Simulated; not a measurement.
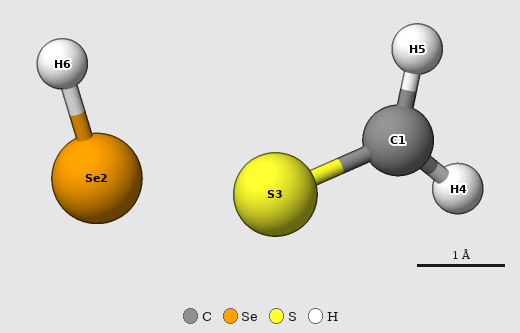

Figure 1. The structure as given in the input (ball-and-stick view, seen at a tilt; atoms are numbered from 1 in the order of the input). Bond lengths as drawn: C–H 1.09 Å, C–S 1.63 Å and H–Se 1.47 Å.

# Run report: CH3SSe (charge −1), single-point calculation

CH3SSe, charge −1, computed with RKS PBE-D4/def2-TZVPPD.

The geometry comes from this level: PBE0-D4/def2-TZVPD.

Input
```yaml
crystal:
  periodic: [false, false, false]
  atoms:
    - {symbol: C, position_ang: [-1.055758, -0.340176, -0.786180]}
    - {symbol: Se, position_ang: [2.118289, 0.770102, 0.869934]}
    - {symbol: S, position_ang: [-0.418531, 0.977319, -0.074372]}
    - {symbol: H, position_ang: [-0.860398, -0.576653, -1.832413]}
    - {symbol: H, position_ang: [-1.517386, -1.137631, -0.203358]}
    - {symbol: H, position_ang: [1.687393, 0.246053, 2.175072]}
basis:
  gaussian: {orbitals: "def2-TZVPPD.json"}
total_charge: -1
hamiltonian: {xc: pbe, dispersion: d4}
```

Command:
```bash
dft run in.yaml --threads 2 --pin off --events-out ev --progress --plain --max-ram 4352MiB
```

The program's output
```
Functional definition: PBE
  name "PBE"
  cite "Perdew, Burke & Ernzerhof, Phys. Rev. Lett. 77, 3865 (1996) doi:10.1103/PhysRevLett.77.3865"
  parent pbe
  parameter kappa = 0.804
  parameter beta = 0.06672455060314922
  exchange = pbe_x(kappa = kappa, mu = beta*pi^2/3)
  correlation = pbe_c(beta = beta)
1092 factors; their error is unknown
mean field evaluation 1: about -77250.6155 eV, gradient 5.1e1 eV
mean field evaluation 2: about -77222.4302 eV, gradient 1.0e2 eV
mean field evaluation 4: about -77255.5083 eV, gradient 1.7e1 eV
mean field evaluation 8: about -77256.6095 eV, gradient 1.2e-1 eV
mean field evaluation 16: about -77256.5797 eV, gradient 4.6e-4 eV
mean field -77256.57970936 eV, -2839.1269379284 hartree, gradient 2.8e-5 eV, S^2 0.000000; 0 other end points of the search recorded, 0 dependent functions left out
reference -77256.57976987 eV, -2839.1269401521 hartree; 30, 30 occupied and 166, 166 virtual orbitals, 1092 factors
Total energy: -77256.71722247 eV, -2839.1319914420 hartree
```

Key numbers

| quantity | value |
| --- | --- |
| outcome | converged |
| total energy | −77256.7172 eV |
| mean-field energy | −77256.5798 eV |
| dispersion energy | −0.1375 eV |
| SCF solution under orbital rotations | stable |
| hardware | 2 threads of Arm Neoverse V1, 23 GiB of memory available, shared host |
| wall time | 2.9 s (CPU time 5.4 s) |
| peak memory | 0.23 GiB |
